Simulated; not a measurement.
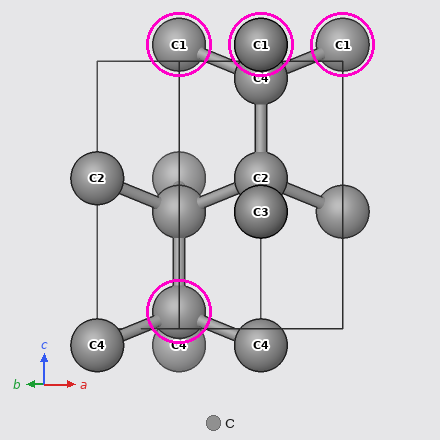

The system is C (P6_3/mmc, No. 194; 4 atoms in the cell); the picture shows the reference structure. Atom C1 is moved over a plane while all other atoms and the cell stay fixed (its periodic images move with it) (x along [1 0 0], y along [1 2 0], z along [0 0 1] of the conventional cell). First axis: shift of C1 along x. Second axis: shift of C1 along z. Grid: 5 × 5 points; 15 points were computed and 10 follow by symmetry. Points are written as (first, second). All energies are given in eV per cell relative to the lowest grid point. The reference cell is the one listed in the database, not relaxed at this level. All numbers below come from DFT r2SCAN, scalar-relativistic, plane waves, PAW. Settings: cutoff 500 eV, k-mesh 12×12×6 in the order of the run's cell vectors, gaussian smearing 0.05 eV, no spin polarisation.

Its coordinates:

```
CELL_PARAMETERS angstrom
2.52210 0.00000 0.00000
-1.26105 2.18420 0.00000
0.00000 0.00000 4.11860
ATOMIC_POSITIONS crystal
C 0.33333 0.66667 0.06250
C 0.66667 0.33333 0.56250
C 0.33333 0.66667 0.43750
C 0.66667 0.33333 0.93750
```

Range: shift of C1 along x from −0.6 to 0.6 Å; shift of C1 along z from −0.6 to 0.6 Å.

### What landscape does the calculation give?

The lowest grid point is at (0.0 Å, 0.0 Å). No other kind of well shows on this grid. The highest grid point, (0.0 Å, 0.6 Å), lies 17.5 eV above the lowest. Near the minimum the curvatures are about 39 and 50 eV/Å² along the soft and the stiff direction.

```csv
"shift of C1 along z ↓, shift of C1 along x →",−0.6,−0.3,0.0,0.3,0.6
0.6,10.2,14.6,17.5,14.6,10.2
0.3,4.7,3.4,3.0,3.4,4.7
0.0,5.8,1.7,0.0,1.7,5.8
−0.3,11.0,4.2,1.8,4.2,11.0
−0.6,14.5,7.7,5.4,7.7,14.5
```

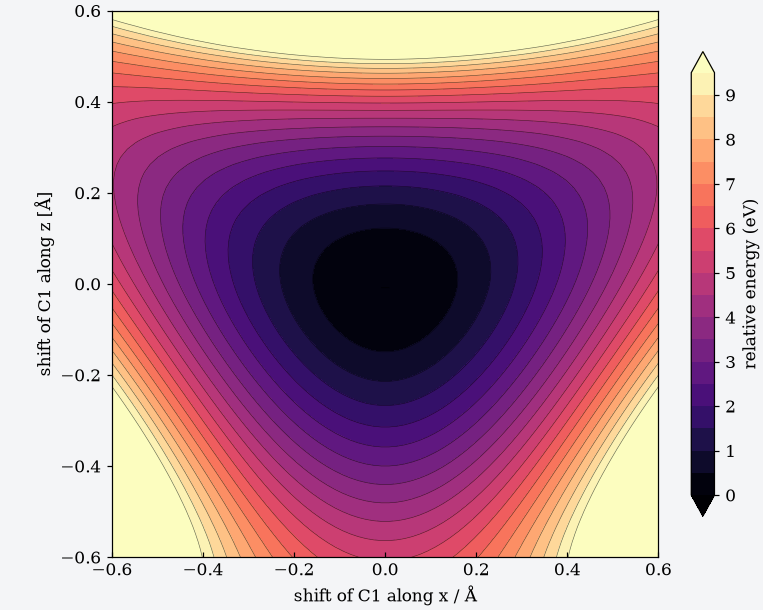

The picture shows filled contours, one colour for all values above the top of the scale. Between grid points the surface is interpolated.
